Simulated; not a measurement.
# Where O_i (4-fold void) puts its levels in the gap of SnO2 (P4_2/mnm)

Wanted: the transition levels of a self-interstitial in SnO2 (P4_2/mnm), from a cell of 36 host atoms with 1 O put in.

Main program and level: unnamed code; place-levels on PBEsol runs: charge-transition levels and formation energies with image-charge correction and potential alignment at the atomic sites.

Experimental background.

For SnO2, rutile (bulk crystal), “Study on the Photocatalytic Properties of Flower-Shaped SnO2” (2022, pmc:9565917) quotes earlier work: band gap (experimental gap quoted from earlier work) 3.6 eV [literature value quoted in passing in the paper's theory part; sample, method and …].

**1. The starting structure**

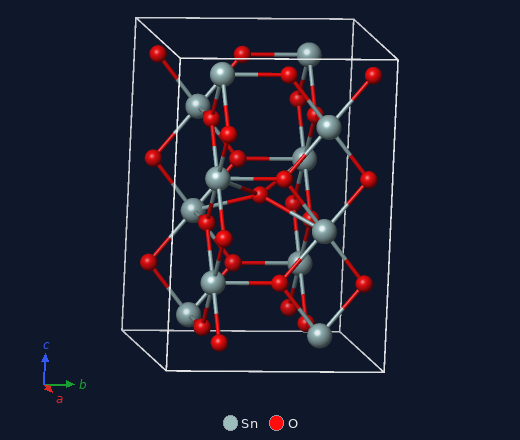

Start, viewed slightly off an axis; tin teal, oxygen red.

The cell holds 37 atoms: 12 Sn and 25 O. Cell: a = 6.744 Å, b = 6.744 Å, c = 9.637 Å, α = 90.0°, β = 90.0°, γ = 90.0°. It derives from SnO2 (space group P4_2/mnm). Nearest the centre at fractional (0.250, 0.250, 0.750): O37 at 0.00 Å, O35 at 1.91 Å, O33 at 1.91 Å, O31 at 1.91 Å, O30 at 1.91 Å, Sn28 at 2.52 Å, Sn27 at 2.52 Å, Sn26 at 2.52 Å.

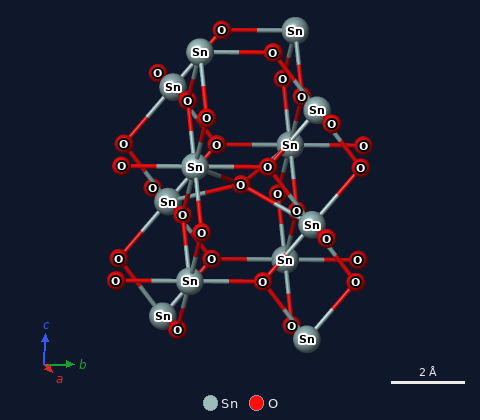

The atoms within 5 Å of the centre.

The host's dielectric constants go in as inputs: (4.59, 4.59, 4.90) for the electrons alone, (13.49, 13.49, 10.42) with the ions, computed on the host (DFPT, PBEsol).

The cell's shortest repeat is 6.7 Å.

**2. The runs of each charge state**

A transition level is the Fermi level at which two charge states cost the same, so each charge needs its own total energy, at its own relaxed structure.

The atoms start from small random displacements, which break the site symmetry. Forces are taken at one point at (¼, ¼, ¼). The cell holds 2 electrons more than the neutral one, with a uniform background that keeps it neutral on the whole.

One state's input; the others differ in charge, spin, start and seed, and in occupations where the table says so.

The input, qm2.relax/input.yaml:

```yaml
crystal:
  lattice:
    - [4.76840094, 4.76840094, 0.0]
    - [-4.76840094, 4.76840094, 0.0]
    - [0.0, 0.0, 9.63728466]
  atoms:
    - { symbol: Sn, position: [0.0, 0.5, 0.16666667] }
    - { symbol: Sn, position: [0.5, 0.0, 0.16666667] }
    - { symbol: Sn, position: [0.0, 0.0, 0.0] }
    - { symbol: Sn, position: [0.5, 0.5, 0.0] }
    - { symbol: O, position: [0.0, 0.80625417, 0.16666667] }
    - { symbol: O, position: [0.5, 0.30625417, 0.16666667] }
    - { symbol: O, position: [0.0, 0.19374583, 0.16666667] }
    - { symbol: O, position: [0.5, 0.69374583, 0.16666667] }
    - { symbol: O, position: [0.30625417, 0.0, 0.0] }
    - { symbol: O, position: [0.80625417, 0.5, 0.0] }
    - { symbol: O, position: [0.19374583, 0.5, 0.0] }
    - { symbol: O, position: [0.69374583, 0.0, 0.0] }
    - { symbol: Sn, position: [0.0, 0.5, 0.5] }
    - { symbol: Sn, position: [0.5, 0.0, 0.5] }
    - { symbol: Sn, position: [0.0, 0.0, 0.33333333] }
    - { symbol: Sn, position: [0.5, 0.5, 0.33333333] }
    - { symbol: O, position: [0.0, 0.80625417, 0.5] }
    - { symbol: O, position: [0.5, 0.30625417, 0.5] }
    - { symbol: O, position: [0.0, 0.19374583, 0.5] }
    - { symbol: O, position: [0.5, 0.69374583, 0.5] }
    - { symbol: O, position: [0.30625417, 0.0, 0.33333333] }
    - { symbol: O, position: [0.80625417, 0.5, 0.33333333] }
    - { symbol: O, position: [0.19374583, 0.5, 0.33333333] }
    - { symbol: O, position: [0.69374583, 0.0, 0.33333333] }
    - { symbol: Sn, position: [0.0, 0.5, 0.83333333] }
    - { symbol: Sn, position: [0.5, 0.0, 0.83333333] }
    - { symbol: Sn, position: [0.0, 0.0, 0.66666667] }
    - { symbol: Sn, position: [0.5, 0.5, 0.66666667] }
    - { symbol: O, position: [0.0, 0.80625417, 0.83333333] }
    - { symbol: O, position: [0.5, 0.30625417, 0.83333333] }
    - { symbol: O, position: [0.0, 0.19374583, 0.83333333] }
    - { symbol: O, position: [0.5, 0.69374583, 0.83333333] }
    - { symbol: O, position: [0.30625417, 0.0, 0.66666667] }
    - { symbol: O, position: [0.80625417, 0.5, 0.66666667] }
    - { symbol: O, position: [0.19374583, 0.5, 0.66666667] }
    - { symbol: O, position: [0.69374583, 0.0, 0.66666667] }
    - { symbol: O, position: [0.25, 0.25, 0.75] }
  host:
    repeats: [1, 1, 3]
    atoms:
      - { symbol: Sn, position: [0.0, 0.5, 0.5] }
      - { symbol: Sn, position: [0.5, 0.0, 0.5] }
      # ... 10 more atoms of the perfect host
total_charge: -2
basis:
  ecutwfc: 420
  xc_grid: 2
hamiltonian:
  xc: pbesol
kpoints:
  mp_grid: { grid: [1, 1, 1], shift: [0.25, 0.25, 0.25] }
scf:
  occupations: { method: fixed }
  max_iter: 60
output:
  forces: true
  charged_corrections:
    epsilon: [4.59, 4.59, 4.9]
    static_epsilon: [13.49, 13.49, 10.42]
    defect_position: [0.25, 0.25, 0.75]
relax:
  f_tol: 0.02
  max_steps: 80
  random_displacement: { seed: 170 }
checkpoint:
  write: "../qm2.relax.run"
  compress: false
  write_wavefunctions: true
  write_every: 100000
```

Started as:

```bash
> dft run input.yaml --threads 2 --pin off --max-ram 3768MiB --backend cpu --events-out ev --progress --plain --runs-dir out
```

The run of this state that the levels use, under PBEsol:

The input, qm2.point/input.yaml:

```yaml
crystal:
  checkpoint: "../qm2.relax.run"
  host: checkpoint
total_charge: -2
basis:
  ecutwfc: 420
  xc_grid: 2
hamiltonian:
  xc: pbesol
kpoints:
  mp_grid: { grid: [1, 1, 1], shift: [0.25, 0.25, 0.25] }
scf:
  occupations: { method: fixed }
  max_iter: 60
output:
  forces: true
  eigenvalues: true
  charged_corrections:
    epsilon: [4.59, 4.59, 4.9]
    static_epsilon: [13.49, 13.49, 10.42]
    defect_position: [0.25, 0.25, 0.75]
  eigenstates: { localisation: true }
  populations: true
checkpoint:
  read: "../qm2.relax.run"
  write: "../qm2.point.run"
  compress: false
  write_wavefunctions: false
  write_every: 100000
```

Relaxations under PBEsol at one point at (¼, ¼, ¼); times on 2 threads of Arm Neoverse V2, shared host:

```
charge  moment (μB)  occupations    outcome  steps  largest displacement against the far atoms (Å)     time
    −2            0        fixed  converged      9                                            0.74     60 s
    −2            2        fixed  converged     11                                            1.03  2.5 min
    −1            1        fixed  converged     11                                            1.01  2.5 min
     0            0        fixed  converged     16                                            1.16     99 s
     0            2        fixed  converged      8                                            0.47  1.8 min
    +1            1        fixed  converged     17                                            1.05  4.1 min
```

Single points under PBEsol at one point at (¼, ¼, ¼); times on 2 threads of Arm Neoverse V2, shared host:

```
charge  moment (μB)  occupations    outcome   time
    −2            0        fixed  converged  5.3 s
    −2            2        fixed  converged   18 s
    −1            1        fixed  converged   18 s
     0            0        fixed  converged    6 s
     0            2        fixed  converged   19 s
    +1            1        fixed  converged   20 s
```

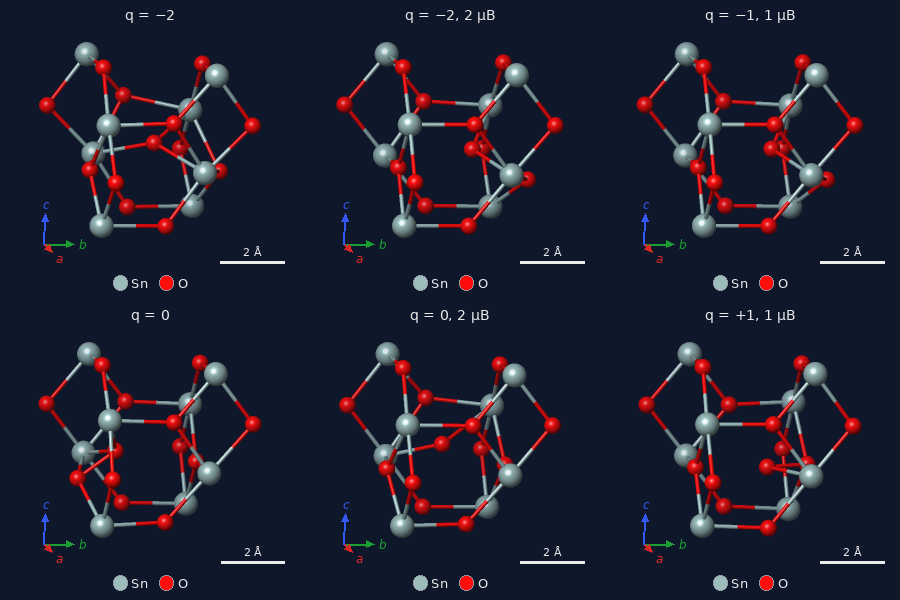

The structures near the centre after relaxation with PBEsol, by charge.

Distances (Å) from O37 to the nearest atoms after relaxation with PBEsol:

```
charge  moment (μB)       1.       2.       3.      4.       5.       6.
    −2            0  Sn 2.09  Sn 2.18  Sn 2.25  O 2.36   O 2.37   O 2.43
    −2            2  Sn 2.02   O 2.05  Sn 2.12  O 2.42   O 2.55   O 2.61
    −1            1  Sn 2.02   O 2.05  Sn 2.12  O 2.42   O 2.55   O 2.60
     0            0   O 1.49  Sn 2.05  Sn 2.18  O 2.50   O 2.59  Sn 2.71
     0            2   O 2.10  Sn 2.11   O 2.15  O 2.19  Sn 2.48   O 2.53
    +1            1   O 1.43  Sn 2.12   O 2.40  O 2.46   O 2.53   O 2.57
```

**3. Placing the levels, PBEsol**

A charged cell interacts with its images and the background, and its potential has another zero than the host's. place-levels removes the first by a point-charge model, screened by the static dielectric constant since the ions have relaxed around the charge, and the second by comparing potentials at atoms far from the defect.

The host is a run of the defect-free crystal in the same cutoffs, grids and k-points, so that basis and sampling errors cancel in part in the differences. The host is run in a cell of 12 atoms on a matching mesh. Its band edges are searched through the zone by a band path, so the gap is smaller than, or equal to, that on the mesh. Chemical potentials are energies per atom of O (O2 molecule), run with the same functional and cutoff.

The input, levels.point.yaml:

```yaml
host:
  run: host.point.run
states: [qm2.point.run, qm2_M2.point.run, qm1_M1.point.run, q0.point.run, q0_M2.point.run, qp1_M1.point.run]
geometry_from:
  qm2.point.run: qm2.relax.run
  qm2_M2.point.run: qm2_M2.relax.run
  qm1_M1.point.run: qm1_M1.relax.run
  q0.point.run: q0.relax.run
  q0_M2.point.run: q0_M2.relax.run
  qp1_M1.point.run: qp1_M1.relax.run
  host.point.run: host.relax.run
chemical_potentials:
  O:
    energy: -558.282649
    dataset: "<sha256 of the dataset>"
```

Started as:

```bash
> dft place-levels levels.point.yaml -- --threads 2 --pin off --max-ram 3768MiB
```

Numbers of over 12 decimals in the logs are rounded to 6 here.

Output:

```text
[... repeated set-up lines and file paths are left out, and long positions are rounded to six places ...]
(+1/0) 0.439 eV beneath the valence edge (-0.916 eV without the band-filling correction), in the valence band
(0/-1) 2.045 eV above the valence edge (+2.164 eV without the band-filling correction), in the conduction band; not on the lower envelope
(-1/-2) 1.159 eV above the valence edge (+1.967 eV without the band-filling correction), in the conduction band; not on the lower envelope
(0/-2) 1.602 eV above the valence edge (+2.066 eV without the band-filling correction), in the conduction band: charges between them are lowest nowhere
formation energy of charge +1: +2.729 eV with the Fermi level at the valence edge
formation energy of charge 0: +2.290 eV with the Fermi level at the valence edge
formation energy of charge -1: +4.335 eV with the Fermi level at the valence edge
formation energy of charge -2: +5.494 eV with the Fermi level at the valence edge
  edges by pbesol, gap 0.921 eV; the host is sampled to repeats of 9.54 Å
  the defect's cells are sampled to repeats of 9.54 Å, like sampling
  charge +1: -85422.5815 eV with its correction of +0.956 eV, at epsilon [13.49, 13.49, 10.42], aligned at sites: +0.1484 eV, mean over 24 atomic sites at or beyond 3.37 Å from the defect at [0.2500, 0.2500, 0.7500], with -0.000000 for the charge's moments [...]
  charge 0: +0.000 eV for its dipole among its images, +0.231 omitted
  charge -1: -85403.1562 eV with its correction of -0.084 eV, at epsilon [13.49, 13.49, 10.42], aligned at sites: +0.2815 eV, mean over 24 atomic sites at or beyond 3.37 Å from the defect at [0.2500, 0.2500, 0.7500], with -0.000000 for the charge's moments [...]
  charge -2: -85392.1012 eV with its correction of +0.066 eV, at epsilon [13.49, 13.49, 10.42], aligned at sites: +0.3625 eV, mean over 24 atomic sites at or beyond 3.37 Å from the defect at [0.2500, 0.2500, 0.7500], with -0.000000 for the charge's moments [...]
  charge 0: states[4] (q0_M2.point.run) stands 1.550 eV higher, with a moment of 2.00 μB against 0.00
  charge -2: states[1] (qm2_M2.point.run) stands 0.883 eV higher, with a moment of 2.00 μB against 0.00
  of states[5] (qp1_M1.point.run): how wide its charge is, is not read beside other atoms or cores, and a band state would take no correction. [...]
  of states[3] (q0.point.run): its alignment with the host at atomic sites is doubtful: a part of the defect, O at [0.2894, 0.9186, 0.6220], stands 2.57 Å off the defect's place or the host's site by it, at or past 2.00 Å (0.6 of the 3.37 Å from which on the [...]
  of states[2] (qm1_M1.point.run): how wide its charge is, is not read beside other atoms or cores, and a band state would take no correction. [...]
  of states[0] (qm2.point.run): how wide its charge is, is not read beside other atoms or cores, and a band state would take no correction. [...]
  of states[4] (q0_M2.point.run): its displacements don't fall off away from the defect: farther atoms stand 0.036 Å off the host's places. [...]
  of states[1] (qm2_M2.point.run): how wide its charge is, is not read beside other atoms or cores, and a band state would take no correction. [...]
```

Wall time 0.23 s (2 threads of Arm Neoverse V2, shared host).

Levels between the charges placed, in eV above the valence top:

```
        gap (eV)  (+1/0)  (0/−1)  (−1/−2)
PBEsol      0.92   -0.44    2.04     1.16
```

Corrections by state:

```
charge  moment (μB)  image terms and alignment (eV)  band filling (eV)                                  ε used  over the lowest of its charge, as the program ranks them, band filling apart (eV)
    +1          1.0                           0.956             -0.477  principal values (10.42, 13.49, 13.49)                                                                              0.000
     0          0.0                           0.000                  -                                       -                                                                              0.000
    −1          1.0                          -0.084             -0.119  principal values (10.42, 13.49, 13.49)                                                                              0.000
    −2          0.0                           0.066             -0.927  principal values (10.42, 13.49, 13.49)                                                                              0.000
     0          2.0                           0.000                  -                                       -                                                                              1.550
    −2          2.0                          -0.023                  -  principal values (10.42, 13.49, 13.49)                                                                              0.883
```

From the program's caveats on the states, each cut to its opening words:

- charge +1 (1 μB), −1 (1 μB), −2, −2 (2 μB): how wide its charge is, is not read beside other atoms or cores, and a band state would take no correction
- charge +1 (1 μB): a band-filling correction moves a carrier to the host's band edge, which changes its energy by -0.477 eV
- charge +1 (1 μB): the far atoms show a dipole or second moment of the defect's charge, for which the correction takes or leaves out 0.61 eV: further moments aren't read, and the [...]
- charge +1 (1 μB): its displacements don't fall off away from the defect: farther atoms stand 0.064 Å off the host's places
- charge +1 (1 μB): flagged: stability check not made
- charge 0: its alignment with the host at atomic sites is doubtful: a part of the defect, O at [0.2894, 0.9186, 0.6220], stands 2.57 Å off the defect's place or the [...]
- charge 0: the far atoms show a dipole or second moment of the defect's charge, for which the correction takes or leaves out 0.231 eV: further moments aren't read, and [...]
- charge 0: its displacements don't fall off away from the defect: farther atoms stand 0.038 Å off the host's places
- charge −1 (1 μB): a band-filling correction moves a carrier to the host's band edge, which changes its energy by -0.119 eV
- charge −1 (1 μB): its displacements don't fall off away from the defect: farther atoms stand 0.054 Å off the host's places
- charge −2: a band-filling correction moves a carrier to the host's band edge, which changes its energy by -0.927 eV
- charge −2: its alignment with the host at atomic sites is doubtful: the mean over the far sites moves by +0.0807 eV from their farther parts to their nearer, more than [...]
- charge −2: the far atoms show a dipole or second moment of the defect's charge, for which the correction takes or leaves out 0.205 eV: further moments aren't read, and [...]
- charge 0 (2 μB): its displacements don't fall off away from the defect: farther atoms stand 0.036 Å off the host's places

The host's formation energy from the elements is -1.739 eV per atom; it sets how far the chemical potentials can move.

Formation energies (eV), O-rich (Δμ(O) = 0.00 eV, Δμ(Sn) = -5.22 eV):

```
charge  Fermi level at the valence top  at the conduction bottom
    +1                            2.73                      3.65
     0                            2.29                      2.29
    −1                            4.33                      3.41
    −2                            5.49                      3.65
```

Formation energies (eV), Sn-rich (Δμ(Sn) = 0.00 eV, Δμ(O) = -2.61 eV):

```
charge  Fermi level at the valence top  at the conduction bottom
    +1                            5.34                      6.26
     0                            4.90                      4.90
    −1                            6.94                      6.02
    −2                            8.10                      6.26
```

**4. Results**

```yaml
gap_of_the_host: 0.92 eV (PBEsol)
level_plus_1_over_0: 0.44 eV below the valence top (-0.92 eV above the valence top without the band-filling term)
level_0_minus_1: 2.04 eV above the valence top, past the conduction bottom, not a change between lowest states (2.16 eV above the valence top without the band-filling term)
level_minus_1_minus_2: 1.16 eV above the valence top, past the conduction bottom, not a change between lowest states (1.97 eV above the valence top without the band-filling term)
lowest_of_the_charges_placed_just_above_the_valence_top_0p02_ev: 0
lowest_of_the_charges_placed_just_below_the_conduction_bottom_0p02_ev: 0
lowest_formation_energy_at_mid_gap_of_the_charges_run_o_rich: 2.29 eV
lowest_formation_energy_at_mid_gap_of_the_charges_run_sn_rich: 4.90 eV
```

In words: Of the charges placed (−2, −1, 0 and +1), 0 is the lowest from 0.02 eV above the valence top to 0.02 eV below the conduction bottom, a gap of 0.92 eV. States placed: +1 at 1 μB; 0 at 0 μB and 2 μB; −1 at 1 μB; −2 at 0 μB and 2 μB. Other spin states or structures, where not listed, weren't placed. The program finds carriers beyond a band edge of the host and adds a band-filling term at charge −2 (-0.93 eV), −1 (-0.12 eV) and +1 (-0.48 eV); steps to such a charge show no bound level, and a defect level inside a band would be read the same way. At charge −2, −1, 0 and +1 the atom put in ends up to 1.1 Å from its starting place, so the name tells the start alone and the levels can join different sites. The program doubts the alignment of potentials for at least one state, a sign that the cell is small. Keep in mind: one k-point off the zone centre stands for the whole zone; the images are only 6.7 Å apart; PBEsol makes the gap too small and tends to spread out bound carriers; where a gas molecule sets a chemical potential or the host's formation energy, its binding is uncorrected; spin–orbit coupling, which can matter with heavy atoms, is left out.

Comparison with the measured values:

| quantity | measured | PBEsol |
| --- | --- | --- |
| band gap (least gap of the host) (eV) | 3.6 | 0.92 (-2.68 eV) |

Measured values from pmc:9565917 (2022).

Verdict: The band gap is off by -2.68 eV. Local and semilocal functionals usually give gaps below the measured ones. Spin-orbit coupling, left out here, can change the gap with such heavy elements. Zero-point and thermal motion shift the measured gap.

[Logs are printed without paths, hosts, clocks, repeated set-up lines and the standing remarks that a program may print on its own settings, such as how far it seeks lower states.]

[Hosts, paths, dates, database ids (printed as entryN), source tags and the programs' standing remarks are cut or masked in the printed files.]

[Where a table of states has a column of steps, it counts the stored structures, which are thinned; the runs took as many ionic steps or more.]

[A defect's name tells the site on which it was built; relaxed atoms can leave that site.]

[For some hosts the program warned that the k-mesh of the response run may be too coarse for force constants and the static dielectric constant; such warnings are not shown here.]
